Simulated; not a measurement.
# SiC (Moissanite): second-harmonic generation and kin

Aim: the second-order susceptibility of SiC (Moissanite), which has no centre of inversion.

Method: DFT, PBE, plane-wave PAW, default files, scalar-relativistic, independent-particle optical response without local fields.

### Step 1. The structure

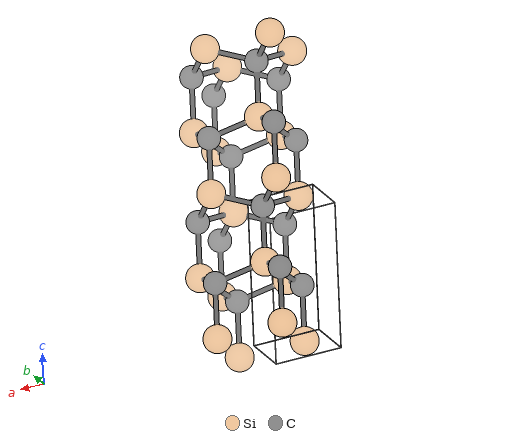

The cell as given, from a free direction (silicon light orange, carbon grey). 2×2×2 cells are drawn. Some periodic images of atoms are drawn too.

Coordinates:

```cif
data_structure
_symmetry_space_group_name_H-M 'P6_3mc'
_symmetry_Int_Tables_number 186
_cell_length_a 3.0760
_cell_length_b 3.0760
_cell_length_c 5.0480
_cell_angle_alpha 90.000
_cell_angle_beta 90.000
_cell_angle_gamma 120.000
_cell_volume 41.36
loop_
_atom_site_label
_atom_site_type_symbol
_atom_site_symmetry_multiplicity
_atom_site_Wyckoff_symbol
_atom_site_fract_x
_atom_site_fract_y
_atom_site_fract_z
_atom_site_occupancy
Si1 Si 2 b 0.66667 0.33333 0.50000 1
C1 C 2 b 0.66667 0.33333 0.88500 1
```

### Step 2. Ground state and bands

First the ground state: is it a metal or has it a gap?

This step: DFT, PBE, plane-wave PAW, default files, scalar-relativistic, ground state.

input.yaml

```yaml
crystal:
  lattice:
    - [3.076, 0.0, 0.0]
    - [-1.538, 2.663894142, 0.0]
    - [0.0, 0.0, 5.048]
  atoms:
    - { symbol: Si, position: [0.6666666667, 0.3333333333, 0.5] }
    - { symbol: Si, position: [0.3333333333, 0.6666666667, 0.0] }
    - { symbol: C, position: [0.6666666667, 0.3333333333, 0.885] }
    - { symbol: C, position: [0.3333333333, 0.6666666667, 0.385] }
kpoints:
  mp_grid: { grid: [8, 8, 5] }
  band_path:
    path:
      - [[0.0, 0.0, 0.0], [0.5, 0.0, 0.0], [0.33333333, 0.33333333, 0.0], [0.0, 0.0, 0.0], [0.0, 0.0, 0.5], [0.5, 0.0, 0.5], [0.33333333, 0.33333333, 0.5], [0.0, 0.0, 0.5]]
      - [[0.5, 0.0, 0.5], [0.5, 0.0, 0.0]]
      - [[0.33333333, 0.33333333, 0.0], [0.33333333, 0.33333333, 0.5]]
    npoints: 6
scf:
  occupations: { method: fermi_dirac, width: 0.05 }
  n_extra_bands: 8
hamiltonian:
  xc: pbe
  pseudopotentials: { kind: paw }
output:
  forces: true
  stress: true
  populations: true
  write_bands: true
  write_density: true
  write_potential: true
  elf: true
  volumetric_format: npy
```

Command:

```console
$ dft run input.yaml --threads 4 --pin off --max-ram 8192MiB --backend cpu --events-out ev --progress --plain --runs-dir out
```

Numbers of over 12 decimals in the logs are rounded to 6 here.

Log:

```text
[...]
Crystal: 4 atoms, lattice volume = 41.364 Å³
Basis set: ecut = 420 eV, 785 PW (Γ), exchange–correlation on 48×48×72 points (8 copies of the dense FFT grid, shifted against one another)
Bands: 16, of which v1, the nominal top of the filled ones, is band 8 counted from 1 (7 counted from 0)
[...]
Space group: P63mc (ITA 186), of the structure as read, at distance tolerance 3.5e-5 Å
k-points: 30 of 320 (time reversal used)
[...]
preconditioner: auto → none  [insulator: Δε(μ)=2.555 eV  Ē_g=14.030 eV  σ=0.050 eV  W_gap=1.00  n_scr=2 (ndim 8)  ℏωp=23.1 eV  f_vac=0.000  D(μ)=0.00/eV (n_scr^D=0)  ε∞_Penn≈3.7]
[...]
SCF 1 converged in 6 iterations: F = -1774.264894 eV  dr2 = 1.25e-10
[...]
SCF converged after 6 iterations
Free energy (F): -1774.264894 eV
[...]
Fermi energy:    11.023662 eV
[...]
```

Elapsed: 1.7 s, on 4 threads of Intel Xeon Platinum 8559C (Emerald Rapids), shared host; peak memory 0.36 GiB; 3.1 s of CPU time.

Numbers from this step:

```
free energy                  : -1774.2649 eV
Fermi energy                 : 11.02 eV
gap by band count            : 2.580 eV
electrons                    : 16
symmetry operations          : 12
pressure                     : 3.694 GPa
gap on the k-mesh            : 2.580 eV
volume                       : 41.36 Å³
gap on the path              : 2.325 eV
least direct gap on the path : 4.079 eV
```

There is a gap, 2.32 eV on the path. The cell is left with a pressure of 3.7 GPa and forces up to 0.75 eV/Å, as it stands unrelaxed at this level.

### Step 3. Spectrum

With the density converged, the vertical transitions are summed over the zone.

This step: DFT, PBE, plane-wave PAW, default files, scalar-relativistic, independent-particle optical response without local fields.

input.yaml, the sections that differ from step 2:

```yaml
kpoints:
  mp_grid: { grid: [8, 8, 5] }
scf:
  occupations: { method: fixed }
output:
  optics:
    e_range: [0, 22]
    de: 0.05
    sigma: 0.1
    nscf_kmesh: { grid: [12, 12, 6] }
    bands: { spectra_wanted_up_to: 22 }
# crystal, hamiltonian: as in step 2
```

Log:

```text
[...]
Crystal: 4 atoms, lattice volume = 41.364 Å³
Basis set: ecut = 420 eV, 785 PW (Γ)
Bands: 12, of which v1, the nominal top of the filled ones, is band 8 counted from 1 (7 counted from 0)
Symmetry: 12 space group operations
[...]
k-points: 30 of 320 (time reversal used)
[...]
SCF iter   1: F=—  HF=-1774.264977 eV  |F-HF|=—  |Δ(HF+E_count)|=         —  Δρ=2.40e-3  dr2=2.54e-3  ethr=1.77e-3  ⟨swp⟩=4.5  Hψ=2087  notcnv=0  defer=57
[...]
SCF iter   7: F=-1774.264962 eV  HF=-1774.264962 eV  |F-HF|=7.50e-12  |Δ(HF+E_count)|=  1.74e-10  Δρ=1.20e-7  dr2=3.56e-12  ethr=1.00e-12  ⟨swp⟩=4.5  Hψ=1553  notcnv=0
SCF 1 converged in 7 iterations: F = -1774.264962 eV  dr2 = 3.56e-12
[...]
NSCF: frozen V_eff on 76 k-points
output.optics: what the bands over the 31 summed would add to eps1, eps2 and the energy-loss function is held between a lower and an upper bound (10 Lanczos steps). eps1, eps2 and their loss function (loss_summed_bands) are given on every row as the summed bands alone make them. Along an axis, on a row where the two bounds hold the loss function to about 1 % of the greater of itself and 0.5 % of |1/eps|, its cell (loss_completed) is given, with the completed eps1 and eps2 that it is formed of (a cell that is left empty reads nan in the table and null in the record). The two bounds hold it so along every axis on all 441 rows up to 22.000 eV. [rest of the remark cut]
SCF converged after 7 iterations
Free energy (F): -1774.264962 eV
[...]
Internal energy: -1774.264962 eV  (E = F + TS)
E sigma→0 (E₀):  -1774.264962 eV
Fermi energy:    9.784197 eV
[...]
--- Band table (eV; the first three rows and the last of 30) ---
  k-point 0: bands = [... 4 lower, 8.2273, 9.5073, 9.5073, 9.7842, 14.4016, 15.7946, 16.2903, 16.2903]
  k-point 1: bands = [... 4 lower, 8.3335, 8.7104, 9.3663, 9.3663, 14.5817, 16.3595, 16.3595, 16.5982]
  k-point 2: bands = [... 4 lower, 8.6253, 8.6253, 9.0183, 9.0183, 15.1089, 15.9268, 16.6739, 16.6739]
  k-point 29: bands = [... 4 lower, 3.9767, 4.7468, 7.5481, 7.9827, 14.1410, 14.9451, 15.4556, 16.5468]
```

Wall time 11 s (4 threads); peak memory 0.73 GiB.

Numbers from this step:

```
electronic dielectric constant ε∞, mean over x, y and z (by symmetry where fewer were run) : 7.293
absorption onset, first axis (α over 10⁴ cm⁻¹, or the direct gap if that lies higher)      : 4.678 eV
main peak of Im epsilon, first axis                                                        : 6.505 eV
least direct gap on the mesh                                                               : 4.079 eV
bands summed                                                                               : 31
spectra valid up to                                                                        : 27.46 eV
program's estimate of the k-sum error in Im epsilon                                        : 0.05 %
electrons in the f-sum                                                                     : 13.55
```

The Im ε has structure finer than the step of the table below, so its rows give means over 2 eV, whole bins alone (the curve runs from 0 to 22 eV). Peaks (eV: height): E ∥ x or y 6.5: 21.8; E ∥ z 6.5: 22.0, 7.3: 19.3.

Im ε against photon energy; means over each step:

```
photon energy (eV)  E ∥ x or y  E ∥ z
                 2           0      0
                 4       0.130  0.863
                 6        12.8   14.8
                 8        12.6   12.6
                10        6.38   5.37
                12        2.91   2.75
                14        1.47   1.36
                16       0.783  0.712
                18       0.436  0.448
                20       0.244  0.310
```

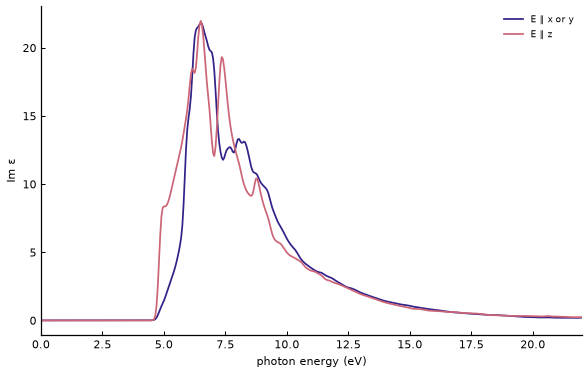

Im ε, plotted against photon energy.

### Step 4. Second-order susceptibility

The static χ(2) follows from first-order wave functions by the 2n+1 theorem, local fields included.

This step: DFT, PBE, plane-wave PAW, default files, scalar-relativistic, static second-order response by perturbation theory.

Changes to input.yaml since step 3:

```diff
@@ -17,8 +17,3 @@
   pseudopotentials: { kind: paw }
-output:
-  optics:
-    e_range: [0, 22]
-    de: 0.05
-    sigma: 0.1
-    nscf_kmesh: { grid: [12, 12, 6] }
-    bands: { spectra_wanted_up_to: 22 }
+dielectric:
+  raman: true
```

Log:

```text
[...]
Crystal: 4 atoms, lattice volume = 41.364 Å³
Basis set: ecut = 420 eV, 785 PW (Γ), exchange–correlation on 48×48×72 points (8 copies of the dense FFT grid, shifted against one another)
Bands: 12, of which v1, the nominal top of the filled ones, is band 8 counted from 1 (7 counted from 0)
[...]
k-points: 93 of 320 (irreducible under 2 space group operations, time reversal used)
[...]
SCF 1 converged in 7 iterations: F = -1774.264894 eV  dr2 = 3.39e-12
[...]
DFPT response loops at Γ: preconditioner auto → Resta (q_TF=auto, 2.329 Å⁻¹)  ε∞=4.8 (no band partly filled); β = 1.00, the filter's whole step (`scf.mixing.beta` (0.50) is not read by the response loops at its default; to damp them type it under 1.00, their step now; it binds the ground state too); Broyden in place of MSR1
[...]
Bands: 9, of which v1, the nominal top of the filled ones, is band 8 counted from 1 (7 counted from 0)
k-points: 224
[...]
SCF 1 converged in 5 iterations: F = -1774.264991 eV  dr2 = 1.61e-11
[...]
SCF converged after 7 iterations
Free energy (F): -1774.264894 eV
[...]
Fermi energy:    9.784123 eV
[...]
ε∞ (high-frequency dielectric tensor):
[...]
solved inside a basis spanned on kpoints, on 14×14×8 k-points transformed towards the longest dipole: ε∞ is read to err by 2.3e-2, Z* by 1.3e-2 e (field_mesh: kpoints solves on kpoints); Z* is corrected for what the basis lacks
[...]
```

It took 62 s on 4 threads; peak memory 1.6 GiB.

This step gave:

| Quantity | Value |
| --- | --- |
| largest chi(2) component at low energy | 12.23 pm/V |

Static second-order susceptibility; symmetry ties some of these components together. Chi2, by row:

```
component  χ(2) (pm/V)  d (pm/V)
      xxz       -12.23     -6.12
      yyz       -12.23     -6.12
      zzz         3.17      1.59
```

### Step 5. Results

* gap on the path: 2.32 eV
* least direct gap on the path: 4.08 eV
* electronic dielectric constant ε∞, mean over x, y and z (by symmetry where fewer were run) (independent particles): 7.29
* absorption onset, first axis (α over 10⁴ cm⁻¹, or the direct gap if that lies higher): 4.68 eV
* main peak of Im epsilon, first axis: 6.50 eV
* largest chi(2) component at low energy (second-order susceptibility): 12.2 pm/V

**Reading.** The largest component at low energy is 12.2 pm/V. In the base spectrum excitons and phonon-assisted transitions are missing, and so are local fields; PBE gaps are as a rule too small, which pulls the onset down and ε∞ up. In the base run ε includes the program's bounded estimate of what the bands above those summed add.

[Logs are printed without paths, hosts, clocks, repeated set-up lines and the standing remarks that a program may print on its own settings, such as how far it seeks lower states.]

[Hosts, paths, dates, database ids (printed as entryN), source tags and the programs' standing remarks are cut or masked in the printed files.]
